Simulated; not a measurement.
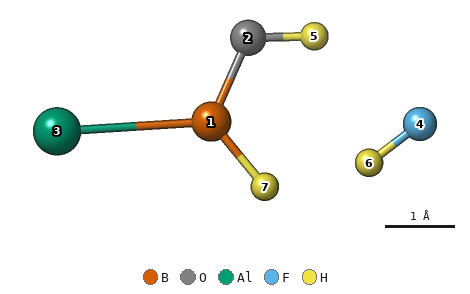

**Figure 1.** The structure as given in the input (ball-and-stick view, seen at a tilt; atoms are numbered from 1 in the order of the input). Sticks mark near contacts. Bond lengths as drawn: Al–B 2.26 Å, B–H 1.24 Å, B–O 1.35 Å, F–H 0.94 Å and H–O 0.97 Å.

Single-point calculation of AlBH3OF

- system: AlBH3OF
- method: RKS wB97M-V/def2-TZVPP

The geometry comes from this level: PBE0-D4/def2-TZVP.

**The input**
```yaml
crystal:
  periodic: [false, false, false]
  atoms:
    - {symbol: B, position_ang: [0.124239, -0.674050, -0.574822]}
    - {symbol: O, position_ang: [-0.070365, -0.923502, 0.737629]}
    - {symbol: Al, position_ang: [0.407432, -2.456712, -1.936089]}
    - {symbol: F, position_ang: [-0.235558, 1.866192, 1.077658]}
    - {symbol: H, position_ang: [-0.187956, -0.136745, 1.290202]}
    - {symbol: H, position_ang: [-0.086521, 1.574572, 0.197526]}
    - {symbol: H, position_ang: [0.132597, 0.513284, -0.932349]}
basis:
  gaussian: {orbitals: def2-TZVPP}
hamiltonian: {xc: {name: wB97M-V}}
```

Hardware: 2 threads of Arm Neoverse V1, 23 GiB of memory available, shared host.

Command:
```bash
dft run in.yaml --threads 2 --pin off --events-out ev --progress --plain --max-ram 4352MiB
```

**Log**
```
Functional definition: wB97M-V
  name "wB97M-V"
  cite "Mardirossian & Head-Gordon, J. Chem. Phys. 144, 214110 (2016) doi:10.1063/1.4952647"
  cite "Becke, J. Chem. Phys. 107, 8554 (1997) doi:10.1063/1.475007"
  cite "Vydrov & Van Voorhis, J. Chem. Phys. 133, 244103 (2010) doi:10.1063/1.3521275"
  # Of w^i u^j: cxij and so on, Table III.
  parameter omega = 0.3/bohr
  parameter cx = 0.15
  parameter cx01 = 1.007
  parameter cx10 = 0.259
  parameter css00 = 0.443
  parameter css04 = -1.437
  parameter css10 = -4.535
  parameter css20 = -3.390
  parameter css43 = 4.278
  parameter cos00 = 1.000
  parameter cos10 = 1.358
  parameter cos20 = 2.924
  parameter cos21 = -8.812
  parameter cos60 = -1.390
  parameter cos61 = 9.142
  parameter b = 6.0
  parameter c = 0.01
  gx(w, u) = 1 - cx + cx01*u + cx10*w
  gss(w, u) = css00 + css04*u^4 + css10*w + css20*w^2 + css43*w^4*u^3
  gos(w, u) = cos00 + cos10*w + (cos20 + cos21*u)*w^2 + (cos60 + cos61*u)*w^6
  exchange = spin_sum(e_x_unif_sr(omega)*gx(b97_w, b97_u_x)) + cx*exact_x_sr(omega) + exact_x_lr(omega)
  correlation = spin_sum(e_c_pw_mod_same_spin*gss(b97_w, b97_u_same))
      + integral(e_c_pw_mod_opposite_spin*gos(b97_w_opposite, b97_u_opposite)) + vv10(b, c)
925 factors; their error is unknown
226 factors; integrals over basis functions are off by at most 2.8e-5 eV
mean field evaluation 1: about -12081.0066 eV, gradient 5.2e1 eV
mean field evaluation 2: about -12080.5097 eV, gradient 6.0e1 eV
mean field evaluation 4: about -12085.8117 eV, gradient 2.3e0 eV
mean field evaluation 8: about -12085.8269 eV, gradient 4.3e-2 eV
mean field evaluation 16: about -12085.8382 eV, gradient 1.1e-4 eV
mean field -12085.83817756 eV, -444.1463609500 hartree, gradient 4.5e-5 eV, S^2 0.000000; 0 other end points of the search recorded, 0 dependent functions left out
reference -12085.83821922 eV, -444.1463624811 hartree; 19, 19 occupied and 158, 158 virtual orbitals, 925 factors
Total energy: -12085.83821922 eV, -444.1463624811 hartree
```

**Key numbers**

- outcome: converged
- total energy: −12085.8382 eV
- SCF solution under orbital rotations: stable
- wall time: 8.5 s (CPU time 16 s)
- peak memory: 0.43 GiB
